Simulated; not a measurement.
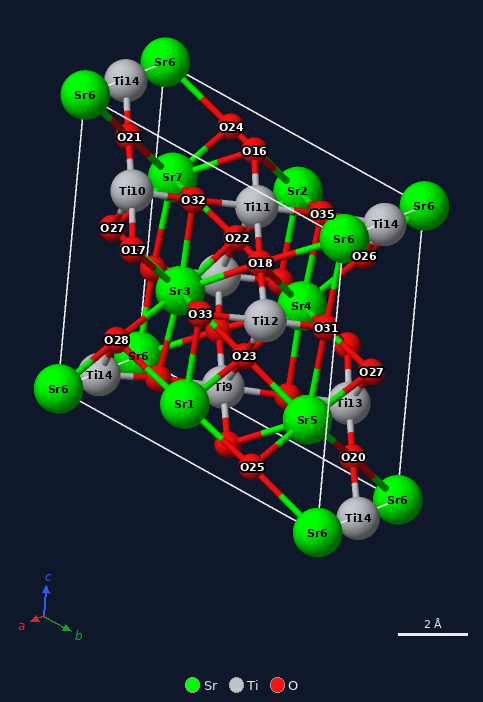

**Figure 1.** The input geometry (ball-and-stick view of the cell of the calculation, seen slightly off an axis; atoms are numbered from 1 in the order of the input). An atom can appear more than once, as a periodic image.

## Run report: SrTiO3, geometry relaxation (part 1 of 3)

SrTiO3 (P1, 35 atoms in the cell), computed with DFT PBEsol, scalar-relativistic, plane waves, PAW, no spin polarisation.

The structure derives from a Materials Project entry. It belongs to a series of runs on one base structure; here: the perfect supercell shaken and relaxed. Figures and captions count atoms from 1; the log counts them from 0 in places.

The program's output
```
Engine: dft, aarch64-unknown-linux-gnu
Pseudopotentials: kind: paw
Pseudopotential: Sr, paw, valence charge 10, recommended cutoff 420 eV (normal), Sr.paw
Pseudopotential: Ti, paw, valence charge 12, recommended cutoff 420 eV (normal), Ti.paw
Pseudopotential: O, paw, valence charge 6, recommended cutoff 420 eV (normal), O.paw
Functional definition: PBEsol
  exchange = pbesol_x
  correlation = pbesol_c
Crystal: 35 atoms, lattice volume = 412.410 Å³
Basis set: ecut = 420 eV, 8083 PW (Γ), exchange–correlation on 96×120×120 points (8 copies of the dense FFT grid, shifted against one another)
Bands: 175, of which v1, the nominal top of the filled ones, is band 140 counted from 1 (139 counted from 0)
Symmetry: 1 space group operations
Space group: P1 (ITA 1), of the structure as read, at distance tolerance 7.4e-5 Å
k-points: 14 of 27 (time reversal used)
Non-local potential: Sr, projectors of the file, l = 0: 3, l = 1: 2, l = 2: 2
Non-local potential: Ti, projectors of the file, l = 0: 3, l = 1: 2, l = 2: 3, l = 3: 1
Non-local potential: O, projectors of the file, l = 0: 2, l = 1: 2, l = 2: 1
PAW form: soft (Blöchl's): semilocal exchange-correlation on the pseudo side does not see the compensation charge
PAW frozen core: Sr, regenerated for the run's functional, and the local potential with it (the file was generated under x = pbe(κ = 0.804, μ = 0.2195149727645171), c = pbe(β = 0.06672455060314922))
PAW frozen core: Ti, regenerated for the run's functional, and the local potential with it (the file was generated under x = pbe(κ = 0.804, μ = 0.2195149727645171), c = pbe(β = 0.06672455060314922))
PAW frozen core: O, regenerated for the run's functional, and the local potential with it (the file was generated under x = pbe(κ = 0.804, μ = 0.2195149727645171), c = pbe(β = 0.06672455060314922))
PAW one-centre angular grid: Sr, 110 points (default); XC on 64 Gauss nodes
PAW one-centre angular grid: Ti, 590 points (default); XC on 64 Gauss nodes
PAW one-centre angular grid: O, 110 points (default); XC on 64 Gauss nodes
Initial density: superposition of atomic densities (neutral atoms: chi_scale 0, normalization atom), corrected by the library's trained network
Initial wavefunctions: pseudopotential atomic-orbital guess
Functional: x = pbesol(κ = 0.804, μ = 0.12345679012345678), c = pbesol(β = 0.046)
SCF iter   1: F=—  HF=-53599.919515 eV  |F-HF|=—  |Δ(HF+E_count)|=         —  Δρ=1.68e-2  dr2=9.84e-1  ethr=1.77e-3  ⟨swp⟩=6.9  Hψ=11028  notcnv=0  defer=95
preconditioner: auto → Resta (q_TF=auto, 2.558 Å⁻¹)  ε∞=5.8  [insulator: Δε(μ)=1.551 eV  Ē_g=12.142 eV  σ=0.020 eV  W_gap=1.00  n_scr=108 (ndim 8)  ℏωp=26.5 eV  f_vac=0.000  D(μ)=0.00/eV (n_scr^D=0)  ε∞_Penn≈5.8]
SCF iter   2: F=—  HF=-53599.713044 eV  |F-HF|=—  |Δ(HF+E_count)|=   2.06e-1  Δρ=4.16e-3  dr2=7.92e-2  ethr=3.51e-4  ⟨swp⟩=2.0  Hψ=3795  notcnv=0  defer=405
SCF iter   3: F=—  HF=-53599.700511 eV  |F-HF|=—  |Δ(HF+E_count)|=   1.25e-2  Δρ=1.25e-3  dr2=6.32e-3  ethr=2.83e-5  ⟨swp⟩=2.0  Hψ=3012  notcnv=0  defer=405
SCF iter   4: F=—  HF=-53599.698905 eV  |F-HF|=—  |Δ(HF+E_count)|=   1.61e-3  Δρ=1.43e-4  dr2=6.26e-5  ethr=2.26e-6  ⟨swp⟩=2.0  Hψ=2815  notcnv=0  defer=405
iter 5 did not close the SCF: its close was put off for the readings that it lacked (scf_convergence_deferred on its scf_iter line)
SCF iter   5: F=-53599.698931 eV  HF=-53599.698929 eV  |F-HF|=1.99e-6  |Δ(HF+E_count)|=   2.41e-5  Δρ=3.38e-5  dr2=3.97e-6  ethr=2.24e-8  ⟨swp⟩=2.0  Hψ=3544  notcnv=0  defer=405
SCF iter   6: F=-53599.698932 eV  HF=-53599.698932 eV  |F-HF|=1.86e-7  |Δ(HF+E_count)|=   3.30e-6  Δρ=1.10e-5  dr2=5.12e-7  ethr=1.42e-9  ⟨swp⟩=12.3  Hψ=14733  notcnv=0
SCF 1 converged in 6 iterations: F = -53599.698932 eV  dr2 = 5.12e-7
  greatest PAW one-centre occupation: 0.999 electrons in one spin orbital (limit 2), on the Ti atom at site 13 (counted from 0), in its partial waves of l = 0
relax step   1: F+E_penalty+E_count = -53599.69893177 eV  Δ(F+E_penalty+E_count) = +0.000e0 eV  max|allowed force component| = 2.719e0 eV/Å  Δτ_max = 0.0000 Å  (6 SCF iters, dr2 threshold 2.25e-5 eV, accepted)
Initial density: handed on by an earlier stage of this run
Initial wavefunctions: those handed on with the density
iter 1 solved again at ethr=4.74e-4 eV; its pass at ethr=3.10e-3 eV (dr2=1.33e0 eV) is discarded
SCF iter   1: F=—  HF=-53600.780928 eV  |F-HF|=—  |Δ(HF+E_count)|=         —  Δρ=1.27e-2  dr2=1.34e0  ethr=4.74e-4  ⟨swp⟩=1.3  Hψ=7813  notcnv=0  defer=403
preconditioner: auto → Resta (q_TF=auto, 2.558 Å⁻¹)  ε∞=5.7  [insulator: Δε(μ)=1.835 eV  Ē_g=12.262 eV  σ=0.020 eV  W_gap=1.00  n_scr=108 (ndim 8)  ℏωp=26.5 eV  f_vac=0.000  D(μ)=0.00/eV (n_scr^D=0)  ε∞_Penn≈5.7]
SCF iter   2: F=—  HF=-53600.531839 eV  |F-HF|=—  |Δ(HF+E_count)|=   2.49e-1  Δρ=5.89e-3  dr2=3.76e-1  ethr=4.74e-4  ⟨swp⟩=3.4  Hψ=3070  notcnv=0  defer=403
SCF iter   3: F=—  HF=-53600.429144 eV  |F-HF|=—  |Δ(HF+E_count)|=   1.03e-1  Δρ=1.45e-3  dr2=1.53e-2  ethr=1.34e-4  ⟨swp⟩=3.4  Hψ=3404  notcnv=0  defer=403
SCF iter   4: F=—  HF=-53600.425735 eV  |F-HF|=—  |Δ(HF+E_count)|=   3.41e-3  Δρ=5.41e-4  dr2=1.37e-3  ethr=5.48e-6  ⟨swp⟩=2.4  Hψ=4029  notcnv=0  defer=408
SCF iter   5: F=—  HF=-53600.425634 eV  |F-HF|=—  |Δ(HF+E_count)|=   1.01e-4  Δρ=1.32e-4  dr2=8.03e-5  ethr=4.90e-7  ⟨swp⟩=2.0  Hψ=3459  notcnv=0  defer=408
SCF iter   6: F=-53600.425640 eV  HF=-53600.425646 eV  |F-HF|=5.88e-6  |Δ(HF+E_count)|=   1.21e-5  Δρ=6.11e-5  dr2=1.12e-5  ethr=2.87e-8  ⟨swp⟩=14.6  Hψ=13198  notcnv=0
SCF 2 converged in 6 iterations: F = -53600.425640 eV  dr2 = 1.12e-5
  greatest PAW one-centre occupation: 0.999 electrons in one spin orbital (limit 2), on the Ti atom at site 9 (counted from 0), in its partial waves of l = 0
relax step   2: F+E_penalty+E_count = -53600.42564045 eV  Δ(F+E_penalty+E_count) = -7.267e-1 eV  max|allowed force component| = 6.112e-1 eV/Å  Δτ_max = 0.1950 Å  (6 SCF iters, dr2 threshold 1.00e-4 eV, accepted)
iter 1 solved again at ethr=3.91e-4 eV; its pass at ethr=3.10e-3 eV (dr2=1.10e0 eV) is discarded
SCF iter   1: F=—  HF=-53600.988758 eV  |F-HF|=—  |Δ(HF+E_count)|=         —  Δρ=1.09e-2  dr2=1.11e0  ethr=3.91e-4  ⟨swp⟩=1.0  Hψ=7768  notcnv=0  defer=407
preconditioner: auto → Resta (q_TF=auto, 2.558 Å⁻¹)  ε∞=5.7  [insulator: Δε(μ)=1.930 eV  Ē_g=12.261 eV  σ=0.020 eV  W_gap=1.00  n_scr=108 (ndim 8)  ℏωp=26.5 eV  f_vac=0.000  D(μ)=0.00/eV (n_scr^D=0)  ε∞_Penn≈5.7]
SCF iter   2: F=—  HF=-53600.795466 eV  |F-HF|=—  |Δ(HF+E_count)|=   1.93e-1  Δρ=5.59e-3  dr2=3.58e-1  ethr=3.91e-4  ⟨swp⟩=3.1  Hψ=2490  notcnv=0  defer=407
SCF iter   3: F=—  HF=-53600.703442 eV  |F-HF|=—  |Δ(HF+E_count)|=   9.20e-2  Δρ=1.30e-3  dr2=1.18e-2  ethr=1.28e-4  ⟨swp⟩=3.8  Hψ=3405  notcnv=0  defer=407
SCF iter   4: F=—  HF=-53600.700792 eV  |F-HF|=—  |Δ(HF+E_count)|=   2.65e-3  Δρ=5.05e-4  dr2=9.50e-4  ethr=4.21e-6  ⟨swp⟩=2.4  Hψ=3970  notcnv=0  defer=406
SCF iter   5: F=—  HF=-53600.700754 eV  |F-HF|=—  |Δ(HF+E_count)|=   3.83e-5  Δρ=1.07e-4  dr2=5.66e-5  ethr=3.39e-7  ⟨swp⟩=2.1  Hψ=3565  notcnv=0  defer=406
SCF iter   6: F=-53600.700757 eV  HF=-53600.700758 eV  |F-HF|=1.81e-6  |Δ(HF+E_count)|=   4.49e-6  Δρ=3.88e-5  dr2=4.90e-6  ethr=8.34e-9  ⟨swp⟩=14.2  Hψ=12762  notcnv=0
SCF 3 converged in 6 iterations: F = -53600.700757 eV  dr2 = 4.90e-6
  greatest PAW one-centre occupation: 0.999 electrons in one spin orbital (limit 2), on the Ti atom at site 11 (counted from 0), in its partial waves of l = 0
relax step   3: F+E_penalty+E_count = -53600.70075655 eV  Δ(F+E_penalty+E_count) = -2.751e-1 eV  max|allowed force component| = 9.116e-2 eV/Å  Δτ_max = 0.1595 Å  (6 SCF iters, dr2 threshold 2.33e-5 eV, accepted)
SCF iter   1: F=—  HF=-53600.713505 eV  |F-HF|=—  |Δ(HF+E_count)|=         —  Δρ=2.77e-3  dr2=2.18e-2  ethr=2.65e-4  ⟨swp⟩=3.6  Hψ=4091  notcnv=0  defer=412
preconditioner: auto → Resta (q_TF=auto, 2.558 Å⁻¹)  ε∞=5.7  [insulator: Δε(μ)=2.000 eV  Ē_g=12.258 eV  σ=0.020 eV  W_gap=1.00  n_scr=108 (ndim 8)  ℏωp=26.5 eV  f_vac=0.000  D(μ)=0.00/eV (n_scr^D=0)  ε∞_Penn≈5.7]
SCF iter   2: F=—  HF=-53600.709883 eV  |F-HF|=—  |Δ(HF+E_count)|=   3.62e-3  Δρ=1.49e-3  dr2=7.09e-3  ethr=7.77e-6  ⟨swp⟩=2.3  Hψ=4308  notcnv=0  defer=412
SCF iter   3: F=—  HF=-53600.707826 eV  |F-HF|=—  |Δ(HF+E_count)|=   2.06e-3  Δρ=2.06e-4  dr2=1.35e-4  ethr=2.53e-6  ⟨swp⟩=2.0  Hψ=3453  notcnv=0  defer=412
SCF iter   4: F=—  HF=-53600.707823 eV  |F-HF|=—  |Δ(HF+E_count)|=   2.92e-6  Δρ=6.22e-5  dr2=1.18e-5  ethr=4.84e-8  ⟨swp⟩=2.0  Hψ=3462  notcnv=0  defer=412
SCF iter   5: F=—  HF=-53600.706871 eV  |F-HF|=—  |Δ(HF+E_count)|=   9.53e-4  Δρ=1.53e-5  dr2=1.06e-6  ethr=4.21e-9  ⟨swp⟩=2.1  Hψ=3119  notcnv=0  defer=412
SCF iter   6: F=-53600.706871 eV  HF=-53600.706871 eV  |F-HF|=8.60e-9  |Δ(HF+E_count)|=   8.80e-8  Δρ=4.22e-6  dr2=7.01e-8  ethr=3.57e-11  ⟨swp⟩=15.2  Hψ=13194  notcnv=0
SCF 4 converged in 6 iterations: F = -53600.706871 eV  dr2 = 7.01e-8
relax step   4: F+E_penalty+E_count = -53600.70687069 eV  Δ(F+E_penalty+E_count) = -6.114e-3 eV  max|allowed force component| = 1.003e-2 eV/Å  Δτ_max = 0.0236 Å  (6 SCF iters, accepted)
SCF iter   1: F=—  HF=-53600.707896 eV  |F-HF|=—  |Δ(HF+E_count)|=         —  Δρ=1.00e-4  dr2=4.14e-5  ethr=1.13e-7  ⟨swp⟩=2.1  Hψ=4412  notcnv=0  defer=54
preconditioner: auto → Resta (q_TF=auto, 2.558 Å⁻¹)  ε∞=5.7  [insulator: Δε(μ)=1.994 eV  Ē_g=12.247 eV  σ=0.020 eV  W_gap=1.00  n_scr=108 (ndim 8)  ℏωp=26.5 eV  f_vac=0.000  D(μ)=0.00/eV (n_scr^D=0)  ε∞_Penn≈5.7]
SCF iter   2: F=—  HF=-53600.706914 eV  |F-HF|=—  |Δ(HF+E_count)|=   9.83e-4  Δρ=5.29e-5  dr2=1.33e-5  ethr=1.48e-8  ⟨swp⟩=1.1  Hψ=2830  notcnv=0  defer=54
SCF iter   3: F=—  HF=-53600.706910 eV  |F-HF|=—  |Δ(HF+E_count)|=   3.75e-6  Δρ=8.29e-6  dr2=2.85e-7  ethr=4.74e-9  ⟨swp⟩=2.0  Hψ=3374  notcnv=0  defer=54
iter 4 did not close the SCF: its close was put off for the readings that it lacked (scf_convergence_deferred on its scf_iter line)
SCF iter   4: F=-53600.706910 eV  HF=-53600.706910 eV  |F-HF|=4.90e-9  |Δ(HF+E_count)|=   2.30e-9  Δρ=2.53e-6  dr2=2.67e-8  ethr=1.02e-10  ⟨swp⟩=2.0  Hψ=3503  notcnv=0  defer=54
iter 5 did not close the SCF: its close was put off for the readings that it lacked (scf_convergence_deferred on its scf_iter line)
SCF iter   5: F=-53600.706910 eV  HF=-53600.706910 eV  |F-HF|=7.20e-10  |Δ(HF+E_count)|=   1.66e-9  Δρ=6.92e-7  dr2=2.14e-9  ethr=9.53e-12  ⟨swp⟩=2.1  Hψ=3227  notcnv=0  defer=54
SCF iter   6: F=-53600.706910 eV  HF=-53600.706910 eV  |F-HF|=5.82e-11  |Δ(HF+E_count)|=  2.47e-10  Δρ=2.35e-7  dr2=1.78e-10  ethr=1.00e-12  ⟨swp⟩=6.5  Hψ=8038  notcnv=0
SCF 5 converged in 6 iterations: F = -53600.706910 eV  dr2 = 1.78e-10
relax step   5: F+E_penalty+E_count = -53600.70690990 eV  Δ(F+E_penalty+E_count) = -3.921e-5 eV  max|allowed force component| = 7.738e-3 eV/Å  Δτ_max = 0.0013 Å  (6 SCF iters, accepted)
SCF iter   1: F=—  HF=-53600.707944 eV  |F-HF|=—  |Δ(HF+E_count)|=         —  Δρ=1.32e-4  dr2=5.98e-5  ethr=2.50e-7  ⟨swp⟩=2.1  Hψ=4406  notcnv=0  defer=70
preconditioner: auto → Resta (q_TF=auto, 2.558 Å⁻¹)  ε∞=5.7  [insulator: Δε(μ)=1.997 eV  Ē_g=12.247 eV  σ=0.020 eV  W_gap=1.00  n_scr=108 (ndim 8)  ℏωp=26.5 eV  f_vac=0.000  D(μ)=0.00/eV (n_scr^D=0)  ε∞_Penn≈5.7]
SCF iter   2: F=—  HF=-53600.706952 eV  |F-HF|=—  |Δ(HF+E_count)|=   9.92e-4  Δρ=7.09e-5  dr2=1.96e-5  ethr=2.14e-8  ⟨swp⟩=1.2  Hψ=2831  notcnv=0  defer=71
SCF iter   3: F=—  HF=-53600.706947 eV  |F-HF|=—  |Δ(HF+E_count)|=   5.48e-6  Δρ=9.79e-6  dr2=3.21e-7  ethr=7.00e-9  ⟨swp⟩=2.1  Hψ=3406  notcnv=0  defer=71
iter 4 did not close the SCF: its close was put off for the readings that it lacked (scf_convergence_deferred on its scf_iter line)
SCF iter   4: F=-53600.706947 eV  HF=-53600.706947 eV  |F-HF|=6.17e-9  |Δ(HF+E_count)|=   2.57e-8  Δρ=2.77e-6  dr2=3.16e-8  ethr=1.15e-10  ⟨swp⟩=2.0  Hψ=3502  notcnv=0  defer=71
iter 5 did not close the SCF: its close was put off for the readings that it lacked (scf_convergence_deferred on its scf_iter line)
SCF iter   5: F=-53600.706947 eV  HF=-53600.706947 eV  |F-HF|=1.00e-9  |Δ(HF+E_count)|=   2.20e-9  Δρ=7.61e-7  dr2=2.76e-9  ethr=1.13e-11  ⟨swp⟩=2.1  Hψ=3344  notcnv=0  defer=71
SCF iter   6: F=-53600.706947 eV  HF=-53600.706947 eV  |F-HF|=5.82e-11  |Δ(HF+E_count)|=  2.47e-10  Δρ=2.57e-7  dr2=2.04e-10  ethr=1.00e-12  ⟨swp⟩=7.1  Hψ=8416  notcnv=0
SCF 6 converged in 6 iterations: F = -53600.706947 eV  dr2 = 2.04e-10
  greatest PAW one-centre occupation: 0.999 electrons in one spin orbital (limit 2), on the Ti atom at site 8 (counted from 0), in its partial waves of l = 0
relax step   6: F+E_penalty+E_count = -53600.70694658 eV  Δ(F+E_penalty+E_count) = -3.668e-5 eV  max|allowed force component| = 5.924e-3 eV/Å  Δτ_max = 0.0013 Å  (6 SCF iters, accepted)
SCF iter   1: F=—  HF=-53600.707977 eV  |F-HF|=—  |Δ(HF+E_count)|=         —  Δρ=1.49e-4  dr2=7.62e-5  ethr=2.49e-7  ⟨swp⟩=2.1  Hψ=4611  notcnv=0  defer=122
preconditioner: auto → Resta (q_TF=auto, 2.558 Å⁻¹)  ε∞=5.7  [insulator: Δε(μ)=2.001 eV  Ē_g=12.248 eV  σ=0.020 eV  W_gap=1.00  n_scr=108 (ndim 8)  ℏωp=26.5 eV  f_vac=0.000  D(μ)=0.00/eV (n_scr^D=0)  ε∞_Penn≈5.7]
SCF iter   2: F=—  HF=-53600.706988 eV  |F-HF|=—  |Δ(HF+E_count)|=   9.88e-4  Δρ=8.01e-5  dr2=2.49e-5  ethr=2.72e-8  ⟨swp⟩=1.0  Hψ=2828  notcnv=0  defer=122
SCF iter   3: F=—  HF=-53600.706982 eV  |F-HF|=—  |Δ(HF+E_count)|=   6.60e-6  Δρ=1.06e-5  dr2=4.26e-7  ethr=8.89e-9  ⟨swp⟩=2.1  Hψ=3405  notcnv=0  defer=122
iter 4 did not close the SCF: its close was put off for the readings that it lacked (scf_convergence_deferred on its scf_iter line)
SCF iter   4: F=-53600.706982 eV  HF=-53600.706982 eV  |F-HF|=1.02e-8  |Δ(HF+E_count)|=   1.58e-8  Δρ=3.25e-6  dr2=4.20e-8  ethr=1.52e-10  ⟨swp⟩=2.0  Hψ=3503  notcnv=0  defer=122
iter 5 did not close the SCF: its close was put off for the readings that it lacked (scf_convergence_deferred on its scf_iter line)
SCF iter   5: F=-53600.706982 eV  HF=-53600.706982 eV  |F-HF|=1.75e-9  |Δ(HF+E_count)|=  7.42e-10  Δρ=8.17e-7  dr2=3.82e-9  ethr=1.50e-11  ⟨swp⟩=2.1  Hψ=3550  notcnv=0  defer=122
SCF iter   6: F=-53600.706982 eV  HF=-53600.706982 eV  |F-HF|=7.28e-11  |Δ(HF+E_count)|=  1.24e-10  Δρ=2.57e-7  dr2=2.16e-10  ethr=1.36e-12  ⟨swp⟩=7.3  Hψ=8268  notcnv=0
SCF 7 converged in 6 iterations: F = -53600.706982 eV  dr2 = 2.16e-10
  greatest PAW one-centre occupation: 0.999 electrons in one spin orbital (limit 2), on the Ti atom at site 7 (counted from 0), in its partial waves of l = 0
relax step   7: F+E_penalty+E_count = -53600.70698186 eV  Δ(F+E_penalty+E_count) = -3.528e-5 eV  max|allowed force component| = 7.032e-3 eV/Å  Δτ_max = 0.0013 Å  (6 SCF iters, accepted)
SCF iter   1: F=—  HF=-53600.708035 eV  |F-HF|=—  |Δ(HF+E_count)|=         —  Δρ=1.88e-4  dr2=1.19e-4  ethr=4.45e-7  ⟨swp⟩=2.2  Hψ=4423  notcnv=0  defer=265
preconditioner: auto → Resta (q_TF=auto, 2.558 Å⁻¹)  ε∞=5.7  [insulator: Δε(μ)=2.006 eV  Ē_g=12.249 eV  σ=0.020 eV  W_gap=1.00  n_scr=108 (ndim 8)  ℏωp=26.5 eV  f_vac=0.000  D(μ)=0.00/eV (n_scr^D=0)  ε∞_Penn≈5.7]
SCF iter   2: F=—  HF=-53600.708013 eV  |F-HF|=—  |Δ(HF+E_count)|=   2.22e-5  Δρ=1.01e-4  dr2=3.90e-5  ethr=4.26e-8  ⟨swp⟩=1.1  Hψ=2830  notcnv=0  defer=264
SCF iter   3: F=—  HF=-53600.707026 eV  |F-HF|=—  |Δ(HF+E_count)|=   9.86e-4  Δρ=1.39e-5  dr2=7.11e-7  ethr=1.39e-8  ⟨swp⟩=2.1  Hψ=3414  notcnv=0  defer=264
iter 4 did not close the SCF: its close was put off for the readings that it lacked (scf_convergence_deferred on its scf_iter line)
SCF iter   4: F=-53600.707026 eV  HF=-53600.707026 eV  |F-HF|=1.68e-8  |Δ(HF+E_count)|=   3.21e-8  Δρ=4.10e-6  dr2=6.99e-8  ethr=2.54e-10  ⟨swp⟩=2.0  Hψ=3504  notcnv=0  defer=264
iter 5 did not close the SCF: its close was put off for the readings that it lacked (scf_convergence_deferred on its scf_iter line)
SCF iter   5: F=-53600.707026 eV  HF=-53600.707026 eV  |F-HF|=2.98e-9  |Δ(HF+E_count)|=   1.51e-9  Δρ=1.08e-6  dr2=6.67e-9  ethr=2.50e-11  ⟨swp⟩=2.0  Hψ=3495  notcnv=0  defer=264
SCF iter   6: F=-53600.707026 eV  HF=-53600.707026 eV  |F-HF|=1.46e-10  |Δ(HF+E_count)|=  3.06e-10  Δρ=3.68e-7  dr2=4.29e-10  ethr=2.38e-12  ⟨swp⟩=8.2  Hψ=8689  notcnv=0
SCF 8 converged in 6 iterations: F = -53600.707026 eV  dr2 = 4.29e-10
relax step   8: F+E_penalty+E_count = -53600.70702646 eV  Δ(F+E_penalty+E_count) = -4.460e-5 eV  max|allowed force component| = 5.849e-3 eV/Å  Δτ_max = 0.0018 Å  (6 SCF iters, accepted)
```

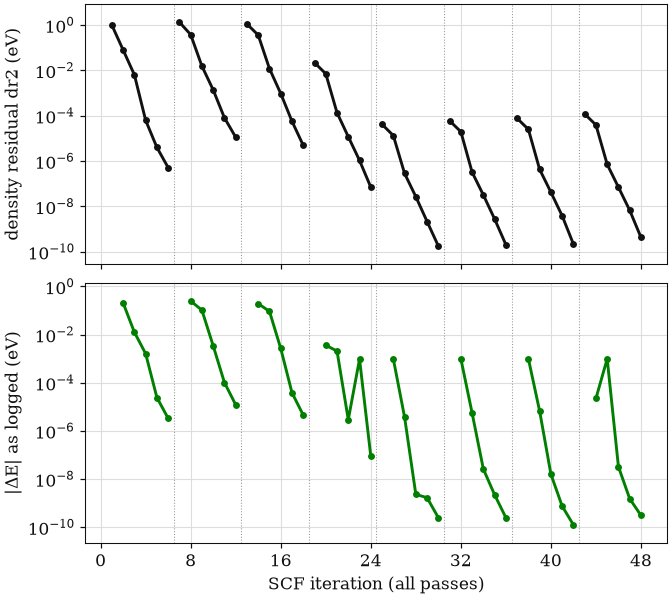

**Figure 2.** Convergence of the self-consistent field: density residual dr2 and size of the energy change against the SCF iteration. The dotted lines part the SCF passes of the relaxation: geometry steps, rejected trials and re-solves on a re-selected basis. The 8 passes take 6 iterations each, 48 in all.

Timing: the PBEsol relaxation behind this (35 atoms in its input) took 3.1 min of wall time on 8 threads of Arm Neoverse V1, with a peak memory of 3 GiB. Launch command: `dft run input.yaml --threads 8 --pin off --max-ram 16384MiB --backend cpu --events-out ev --progress --plain --runs-dir out`. The host was shared, and the program was a development build.
